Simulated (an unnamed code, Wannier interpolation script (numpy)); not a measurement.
**TiW: Hall response under strain**

Aim: follow the Hall conductivities of TiW as the cell is strained.

Main program and level: unnamed code; PBE, plane waves, spinors with spin–orbit coupling; Wannier interpolation.

### Step 1. The starting structure

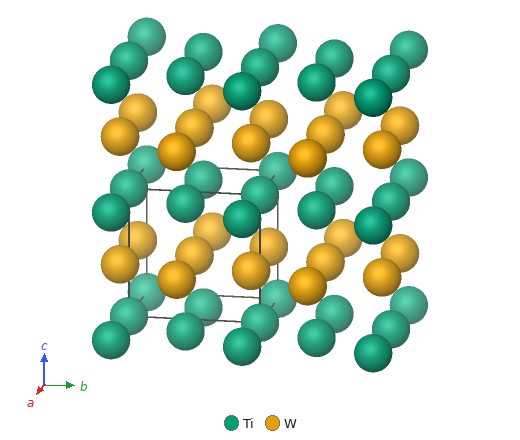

Start, viewed slightly off an axis; titanium teal, tungsten orange. 2×2×2 cells are drawn. This picture shows the conventional cell, with its axes. Some periodic images of atoms are drawn too.

The cell is taken from the Materials Project. The cell comes from a database of computed structures and need not be a phase that has been made.

### Step 2. Self-consistent run, the unnamed code

Without spin–orbit coupling the spin Hall conductivity of a non-magnetic crystal vanishes, so the run uses two-component states. It also sets the energy scale for the windows of the Wannier step. A path through the zone is solved too, as a test for the model.

Input file input.yaml:

```yaml
crystal:
  lattice:
    - [1.59372522, -2.2546343387, 0.0]
    - [1.59372522, 2.2546343387, 0.0]
    - [0.0, 0.0, 4.4681168022]
  atoms:
    - { symbol: Ti, position: [0.0, 0.0, 0.0] }
    - { symbol: W, position: [0.5, 0.5, 0.5] }
kpoints:
  mp_grid: { grid: [8, 8, 5] }
  band_path:
    path:
      - [0.0, 0.0, 0.0]
      - [-0.5, 0.5, 0.0]
      - [-0.3749150209, 0.6250849791, 0.0]
      - [0.3749150209, 0.3749150209, 0.0]
      - [0.0, 0.0, 0.0]
      - [0.0, 0.0, 0.5]
    npoints: 15
scf:
  occupations: { method: fermi_dirac, width: 0.05 }
  n_extra_bands: 28
  max_iter: 120
hamiltonian:
  xc: pbe
magnetization:
  noncollinear: true
  spin_orbit: true
output:
  write_bands: true
  eigenvalues: true
checkpoint:
  write: ck
```

Run with:

```sh
dft run input.yaml --threads 2 --pin off --max-ram 5120MiB --backend cpu --events-out ev --progress --plain --runs-dir out
```

Numbers of over 12 decimals in the logs are rounded to 6 here.

The log of the run:

```text
scf.n_extra_bands = 28 over 26 filled bands (N_el = 26.0): the run solves 54 bands
Engine: dft, aarch64-unknown-linux-gnu
Pseudopotentials: kind: paw_fr
Pseudopotential: Ti, paw_fr, valence charge 12, recommended cutoff 420 eV (normal), Ti.paw#standard-fr
Pseudopotential: W, paw_fr, valence charge 14, recommended cutoff 420 eV (normal), W.paw#standard-fr
Functional definition: PBE
[...]
k-point 0: bands = [... 22 lower, 18.2498, 18.2498, 18.4059, 18.4059, 18.6428, 18.6428, 19.4012, 19.4012, ... 24 higher]
  k-point 1: bands = [... 22 lower, 18.2125, 18.2125, 18.4216, 18.4216, 18.6573, 18.6573, 18.6857, 18.6857, ... 24 higher]
  k-point 2: bands = [... 22 lower, 17.2197, 17.2197, 18.1416, 18.1416, 18.4116, 18.4116, 19.6740, 19.6740, ... 24 higher]
  k-point 62: bands = [... 22 lower, 16.9867, 16.9867, 17.7313, 17.7313, 19.3570, 19.3570, 19.7083, 19.7083, ... 24 higher]
[key lines of the parts left out:]
SCF converged after 10 iterations
Magnetization: |M| = 0.0000 μB,  M = (+0.0000, +0.0000, +0.0000) μB
Free energy (F): -12909.237846 eV
Fermi energy:    17.907195 eV
```

The job ended after 31 s (2 threads of Arm Neoverse N1, shared host; peak memory 0.53 GiB; 62 s of CPU time).

This step gave:

* Fermi energy: 17.91 eV

The run, held to time reversal, converged; its Fermi energy lies at 17.91 eV on this program's zero.

### Step 3. Overlaps and projections

The dense sums are done on a tight-binding model made from this coarse mesh. The frozen window covers the Fermi energy, where the model has to be best; the outer window reaches high to give the trial orbitals states to project on.

Trial orbitals: Ti 4s, Ti 4p, Ti 3d, W 6s, W 6p and W 5d (36 spinor functions). The windows are counted from the Fermi energy of the run before: outer to 39.1 eV above it, frozen to 3.0 eV.

input.yaml, the sections that differ from step 2:

```yaml
kpoints:
  mp_grid: { grid: [8, 8, 5] }
checkpoint:
  read: ck
output:
  wannier:
    kmesh: [5, 5, 3]
    projections:
      - { species: Ti, l: s, shell: 4 }
      - { species: Ti, l: p, shell: 4 }
      - { species: Ti, l: d, shell: 3 }
      - { species: W, l: s, shell: 6 }
      - { species: W, l: p, shell: 6 }
      - { species: W, l: d, shell: 5 }
    seedname: w
    disentanglement: { window: [10.18, 57.0], frozen_window: [10.18, 20.91] }
# crystal, scf, hamiltonian, magnetization: as in step 2
```

The log of the run:

```text
Ti: the file doesn't list 4p, so it is added from the neutral free atom; the dataset's partial waves leave at most 2.0e-3 of an orbital's norm unspanned inside its sphere
W: the file doesn't list 6p, so it is added from the neutral free atom; the dataset's partial waves leave at most 4.2e-4 of an orbital's norm unspanned inside its sphere
[...]
Crystal: 2 atoms, lattice volume = 32.110 Å³
[...]
k-point 0: bands = [... 22 lower, 18.2498, 18.2498, 18.4059, 18.4059, 18.6428, 18.6428, 19.4012, 19.4012, ... 24 higher]
  k-point 1: bands = [... 22 lower, 18.2125, 18.2125, 18.4216, 18.4216, 18.6573, 18.6573, 18.6857, 18.6857, ... 24 higher]
  k-point 2: bands = [... 22 lower, 17.2197, 17.2197, 18.1415, 18.1415, 18.4116, 18.4116, 19.6740, 19.6740, ... 24 higher]
  k-point 62: bands = [... 22 lower, 16.9867, 16.9867, 17.7313, 17.7313, 19.3570, 19.3570, 19.7083, 19.7083, ... 24 higher]
[key lines of the parts left out:]
SCF converged after 2 iterations
Magnetization: |M| = 0.0000 μB,  M = (+0.0000, +0.0000, +0.0000) μB
Free energy (F): -12909.237846 eV
Fermi energy:    17.907188 eV
```

The job ended after 79 s (2 threads; peak memory 0.78 GiB; 2.5 min of CPU time).

The run wrote the overlaps, projections and energies for the next step.

### Step 4. Sums over the zone

The spin Berry curvature peaks sharply where spin–orbit coupling splits states near the Fermi energy, so the sum is repeated on finer meshes, and a temperature smooths the occupation step.

A script picks the subspace from the projections, lowers the spread by a short descent, and takes spin and orbital operators from the orthonormalised projections. Pairs of states closer than 0.02 eV are damped in the spin and orbital sums (the key broadening serves the optics alone). Meshes are rounded to multiples of the Wannier mesh, and the results are averaged over the point group, which imposes its zeros and equalities. The tops of the windows are set anew from the energies on the Wannier mesh. 

Input file berry.in:

```
seed = w
model = projections
fermi_energy = 17.90719
temperature = 300
threads = 2
electrons = 10
meshes = 15 15 9  30 30 18  50 50 30
reduce_mesh = true
outer_window = 10.18 56.53
frozen_window = 10.18 20.91
subspace_iterations = 15
spread_steps = 150
start = atomic
broadening = 0.05
bands_file = bands.tsv
path = 0 0 0  -0.5 0.5 0  -0.37491502 0.62508498 0  0.37491502 0.37491502 0  0 0 0  0 0 0.5
check_window = 1.5
```

Run with:

```sh
python berry.py berry.in
```

The log of the run:

```text
Wannier interpolation of Berry-phase quantities

 bands 86, functions 36, k-points 75 (5 5 3), neighbours 8
 states in the outer window: 60 to 68; frozen: 10 to 18
 subspace: Omega_I = 31.5278 A^2 after 15 iterations; least singular value of the projections 5.22e-02; spread descent 150 steps; share on the trial orbitals 0.9876
 total spread 38.8639 A^2
   n      centre (A)                     spread (A^2)
   1    0.0226    0.2114   -0.0102     0.8295
   2   -0.7760    0.0039   -0.0101     1.1543
   3   -0.0047    0.4299    0.5854     1.1660
   4    0.0003    0.0703   -0.6690     1.1858
   5   -0.7785    0.0267   -0.0002     1.1427
   6    0.7791   -0.0004   -0.0109     1.1481
[...]
sums are averaged over 16 operations of the point group (8 with time reversal)
 Fermi level of the model for 10 electrons at 300 K: 17.9428 eV (+36 meV from the typed one)

 bands on the path within 1.5 eV of the Fermi level: miss against the run's own, r.m.s. 20.2 meV, largest 113 meV (802 levels)
 model ready after 40 s

 anomalous Hall conductivity at the Fermi level (S/cm)
   mesh            T = 0: yz          zx          xy    |  T: yz          zx          xy       seconds   points summed
   15   15    9          0.0         0.0         0.0  |         0.0         0.0         0.0       5.8      2025
   30   30   18          0.0         0.0         0.0  |         0.0         0.0         0.0      10.6      3900
   50   50   30          0.0         0.0         0.0  |         0.0         0.0         0.0      41.7     13950
 mesh 15 15 9: spin Hall z:xy x:yz y:zx    -570.7       6.8    -382.2; orbital    4514.0    5005.3    3546.3; Nernst   0.000   0.000   0.000
 mesh 30 30 18: spin Hall z:xy x:yz y:zx    -557.1     -40.2    -328.6; orbital    4471.0    5079.1    3558.7; Nernst   0.000   0.000   0.000
 mesh 50 50 30: spin Hall z:xy x:yz y:zx    -535.4     -28.6    -334.7; orbital    4534.3    5078.8    3573.5; Nernst   0.000   0.000   0.000
 largest part removed by the averaging on the shifted mesh 15 15 9 (noise of model and mesh): ahc 32, shc 212, ohc 324

 at the Fermi level, T = 300 K: states below 9.999, density of states 2.936 /eV a cell
[...]
plasma energies xx yy zz (eV):    6.647    6.188    6.472
[...]
spin Hall conductivity ((hbar/e) S/cm); rows current, columns field
   x         0.0        0.0        0.0
             0.0        0.0      -28.6
             0.0       54.0        0.0
   y         0.0        0.0      387.9
             0.0        0.0        0.0
          -334.7        0.0        0.0
   z         0.0     -535.4        0.0
           571.3        0.0        0.0
             0.0        0.0        0.0
 orbital (atom-centred) Hall conductivity ((hbar/e) S/cm); rows current, columns field
   x         0.0        0.0        0.0
             0.0        0.0     5078.8
             0.0    -3973.0        0.0
   y         0.0        0.0    -2648.1
             0.0        0.0        0.0
          3573.5        0.0        0.0
   z         0.0     4534.3        0.0
         -4631.4        0.0        0.0
             0.0        0.0        0.0
[...]
done after 98 s
```

Run time: 98 s. Hardware: 2 threads; peak memory 0.42 GiB.

Counting electrons on the dense mesh moves the Fermi energy by +36 meV from the typed one; the mesh and smearing of the self-consistent run and the miss of the model all enter. All sums of the script use the moved value.

The model follows the run's bands within 1.5 eV of the Fermi energy to 20 meV r.m.s. and 113 meV at worst, inside the 50 and 400 meV that were set as limits.

On the meshes from coarse to fine the spin Hall component z:xy at 300 K reads -571, -557 and -535 (hbar/e) S/cm. The last step changes it by about 4 %, in the same direction as the step before and not much less, so it is still drifting.

T = 300 K, mesh [50, 50, 30]. Table of spin Hall conductivity by shift of the Fermi energy, zero at the neutral filling; values in (hbar/e) S/cm:

```tsv
shift of the Fermi energy (eV)	z:xy	x:yz	y:zx
-1.50	-653	214	93.7
-1.25	-814	290	-24.7
-1.00	-627	-86.6	68
-0.75	-129	-404	253
-0.50	-456	-688	75
-0.25	-650	-112	-406
0.00	-535	-28.6	-335
0.25	-332	-208	-279
0.50	-405	-308	-615
0.75	-567	-546	-688
1.00	-500	-442	-460
1.25	-368	-432	-628
1.50	-145	-381	-484
```

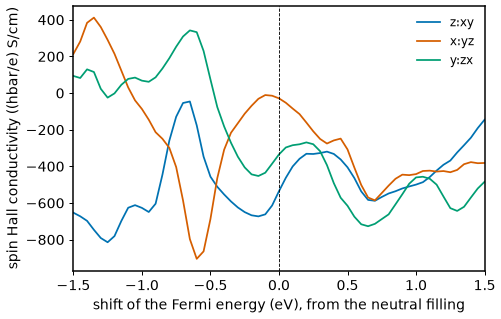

Spin Hall conductivity, plotted against shift of the Fermi energy.

### Step 5. Self-consistent run, the unnamed code

The cell is changed (volume strain -0.030, counted from the unstrained cell), and the chain is run anew.

The cell differs from the one that the last finished run ended in (a 2.761 → 2.733 Å, b 2.761 → 2.733 Å, c 4.468 → 4.423 Å).

input.yaml, the sections that differ from step 3:

```yaml
crystal:
  lattice:
    - [1.57762588, -2.2318587, 0.0]
    - [1.57762588, 2.2318587, 0.0]
    - [0.0, 0.0, 4.42298122]
  atoms:
    - { symbol: Ti, position: [0.0, 0.0, 0.0] }
    - { symbol: W, position: [0.5, 0.5, 0.5] }
kpoints:
  mp_grid: { grid: [8, 8, 5] }
  band_path:
    path:
      - [0.0, 0.0, 0.0]
      - [-0.5, 0.5, 0.0]
      - [-0.3749150198, 0.6250849802, 0.0]
      - [0.3749150198, 0.3749150198, 0.0]
      - [0.0, 0.0, 0.0]
      - [0.0, 0.0, 0.5]
    npoints: 15
output:
  write_bands: true
  eigenvalues: true
checkpoint:
  write: ck
# scf, hamiltonian, magnetization: as in step 3
```

Run with:

```sh
dft run input.yaml --threads 2 --pin off --max-ram 5120MiB --backend cpu --events-out ev --progress --plain --runs-dir out
```

The log of the run:

```text
[...]
Crystal: 2 atoms, lattice volume = 31.147 Å³
Basis set: ecut = 420 eV, 625 PW (Γ)
Bands: 54, of which v1, the nominal top of the filled ones, is band 26 counted from 1 (25 counted from 0)
Symmetry: 8 space group operations + 8 with time reversal
[...]
k-points: 63 of 320
Projection manifold: j_resolved (fully-relativistic pseudo-atomic orbitals)
[...]
k-point 0: bands = [... 22 lower, 18.8905, 18.8905, 19.0493, 19.0493, 19.2954, 19.2954, 20.1612, 20.1612, ... 24 higher]
  k-point 1: bands = [... 22 lower, 18.8789, 18.8789, 19.0698, 19.0698, 19.3277, 19.3277, 19.3663, 19.3663, ... 24 higher]
  k-point 2: bands = [... 22 lower, 17.8512, 17.8512, 18.7737, 18.7737, 19.0538, 19.0538, 20.3728, 20.3728, ... 24 higher]
  k-point 62: bands = [... 22 lower, 17.5989, 17.5989, 18.3520, 18.3520, 20.0500, 20.0500, 20.4027, 20.4027, ... 24 higher]
[key lines of the parts left out:]
SCF converged after 10 iterations
Magnetization: |M| = 0.0000 μB,  M = (+0.0000, +0.0000, +0.0000) μB
Free energy (F): -12909.206964 eV
Fermi energy:    18.551180 eV
```

Run time: 31 s. Hardware: 2 threads; peak memory 0.53 GiB.

This step gave:

```
Fermi energy : 18.55 eV
```

The run, held to time reversal, converged; its Fermi energy lies at 18.55 eV on this program's zero.

### Step 6. Overlaps and projections

The Wannier step is made anew for this run.

Trial orbitals: Ti 4s, Ti 4p, Ti 3d, W 6s, W 6p and W 5d (36 spinor functions). The windows are counted from the Fermi energy of the run before: outer to 39.9 eV above it, frozen to 3.0 eV.

input.yaml, the sections that differ from step 5:

```yaml
kpoints:
  mp_grid: { grid: [8, 8, 5] }
checkpoint:
  read: ck
output:
  wannier:
    kmesh: [5, 5, 3]
    projections:
      - { species: Ti, l: s, shell: 4 }
      - { species: Ti, l: p, shell: 4 }
      - { species: Ti, l: d, shell: 3 }
      - { species: W, l: s, shell: 6 }
      - { species: W, l: p, shell: 6 }
      - { species: W, l: d, shell: 5 }
    seedname: w
    disentanglement:
      window: [10.7, 58.44]
      frozen_window: [10.7, 21.55]
      conv_tol: 1.0e-07
      mix: 1.0
    minimise: true
    conv_tol: 1.0e-05
    max_iter: 1500
    write_tb: true
# crystal, scf, hamiltonian, magnetization: as in step 5
```

The log of the run:

```text
[...]
Crystal: 2 atoms, lattice volume = 31.147 Å³
Basis set: ecut = 420 eV, 625 PW (Γ)
Bands: 54, of which v1, the nominal top of the filled ones, is band 26 counted from 1 (25 counted from 0)
Symmetry: 8 space group operations + 8 with time reversal
[...]
k-points: 63 of 320
Projection manifold: j_resolved (fully-relativistic pseudo-atomic orbitals)
[...]
WARN: <dir> 564 periodic images of 564 elements of H(R) lie 4.88e-4 to 1.95e-3 Å beyond their element's nearest image, near the 9.77e-4 Å window within which an element is shared among its images; whether they share it moves the interpolated H(k) by 1.8e-2 eV (Frobenius norm, root mean square over the Brillouin zone); at the model's own mesh points H(k) does not change
[key lines of the parts left out:]
SCF converged after 2 iterations
Magnetization: |M| = 0.0000 μB,  M = (+0.0000, +0.0000, +0.0000) μB
Free energy (F): -12909.206964 eV
Fermi energy:    18.551167 eV
```

Run time: 99 s. Hardware: 2 threads; peak memory 0.78 GiB.

Numbers from this step:

- gauge-invariant spread: 31.03 Å²
- total spread: 37.73 Å²
- line searches of the spread: 51
- subspace iterations: 133
- mean miss of frozen states between mesh points: 0.007170 eV

### Step 7. Sums over the zone

The script again builds its own model from the overlaps and sums it.

Input file berry.in:

```
seed = w
model = projections
fermi_energy = 18.55118
temperature = 300
threads = 2
electrons = 10
meshes = 15 15 9  30 30 18  50 50 30
reduce_mesh = true
outer_window = 10.7 57.88
frozen_window = 10.7 21.55
subspace_iterations = 15
spread_steps = 150
start = atomic
broadening = 0.2
bands_file = bands.tsv
path = 0 0 0  -0.5 0.5 0  -0.37491502 0.62508498 0  0.37491502 0.37491502 0  0 0 0  0 0 0.5
check_window = 1.5
```

Run with:

```sh
python berry.py berry.in
```

The log of the run:

```text
Wannier interpolation of Berry-phase quantities

 bands 86, functions 36, k-points 75 (5 5 3), neighbours 8
 states in the outer window: 60 to 68; frozen: 10 to 18
 subspace: Omega_I = 31.2822 A^2 after 15 iterations; least singular value of the projections 4.93e-02; spread descent 150 steps; share on the trial orbitals 0.9872
 total spread 38.2567 A^2
   n      centre (A)                     spread (A^2)
   1    0.7693    0.0012    0.0003     1.1338
   2   -0.7671    0.0088   -0.0005     1.1413
   3    0.0004    0.5234   -0.5245     1.1704
   4   -0.0001   -0.5473    0.4697     1.1648
   5   -0.7700    0.0012   -0.0005     1.1381
   6    0.7669    0.0082   -0.0013     1.1338
[...]
sums are averaged over 16 operations of the point group (8 with time reversal)
 Fermi level of the model for 10 electrons at 300 K: 18.5883 eV (+37 meV from the typed one)

 bands on the path within 1.5 eV of the Fermi level: miss against the run's own, r.m.s. 25.4 meV, largest 102 meV (780 levels)
 model ready after 40 s

 anomalous Hall conductivity at the Fermi level (S/cm)
   mesh            T = 0: yz          zx          xy    |  T: yz          zx          xy       seconds   points summed
   15   15    9          0.0         0.0         0.0  |         0.0         0.0         0.0       5.6      2025
   30   30   18          0.0         0.0         0.0  |         0.0         0.0         0.0      10.1      3900
   50   50   30          0.0         0.0         0.0  |         0.0         0.0         0.0      35.8     13950
 mesh 15 15 9: spin Hall z:xy x:yz y:zx    -501.5      27.9    -378.7; orbital    4768.3    5104.8    3666.3; Nernst   0.000   0.000   0.000
 mesh 30 30 18: spin Hall z:xy x:yz y:zx    -537.6      17.3    -357.5; orbital    4680.2    5176.1    3705.0; Nernst   0.000   0.000   0.000
 mesh 50 50 30: spin Hall z:xy x:yz y:zx    -524.2      29.1    -339.1; orbital    4737.6    5174.1    3711.9; Nernst   0.000   0.000   0.000
 largest part removed by the averaging on the shifted mesh 15 15 9 (noise of model and mesh): ahc 7, shc 179, ohc 275

 at the Fermi level, T = 300 K: states below 10.000, density of states 2.852 /eV a cell
[...]
plasma energies xx yy zz (eV):    6.900    6.311    6.678
[...]
spin Hall conductivity ((hbar/e) S/cm); rows current, columns field
   x         0.0        0.0        0.0
             0.0        0.0       29.1
             0.0       -3.8        0.0
   y         0.0        0.0      346.1
             0.0        0.0        0.0
          -339.1        0.0        0.0
   z         0.0     -524.2        0.0
           576.4        0.0        0.0
             0.0        0.0        0.0
 orbital (atom-centred) Hall conductivity ((hbar/e) S/cm); rows current, columns field
   x         0.0        0.0        0.0
             0.0        0.0     5174.1
             0.0    -3958.0        0.0
   y         0.0        0.0    -2678.6
             0.0        0.0        0.0
          3711.9        0.0        0.0
   z         0.0     4737.6        0.0
         -4604.9        0.0        0.0
             0.0        0.0        0.0
[...]
done after 91 s
```

The job ended after 92 s (2 threads; peak memory 0.43 GiB).

Counting electrons on the dense mesh moves the Fermi energy by +37 meV from the typed one; the mesh and smearing of the self-consistent run and the miss of the model all enter. All sums of the script use the moved value.

The model follows the run's bands within 1.5 eV of the Fermi energy to 25 meV r.m.s. and 102 meV at worst, inside the 50 and 400 meV that were set as limits.

On the meshes from coarse to fine the spin Hall component z:xy at 300 K reads -502, -538 and -524 (hbar/e) S/cm. The last step changes it by about 3 %, so at the Fermi energy the sum has settled for this model.

(Continued in part 2 of 2.)

[Logs and program files are shortened in this print: banners, set-up blocks, solver, clock and traceback lines can be left out without a mark of their own.]

[Logs are printed without paths, hosts, clocks, repeated set-up lines and the standing remarks that a program may print on its own settings, such as how far it seeks lower states.]

[Hosts, paths, dates, database ids (printed as entryN), source tags and the programs' standing remarks are cut or masked in the printed files.]

[Where a cell is said to come from a database of computed structures, the database is the Materials Project.]

[Lattice constants of own cells that a recipe calls measured were typed without a cited source.]
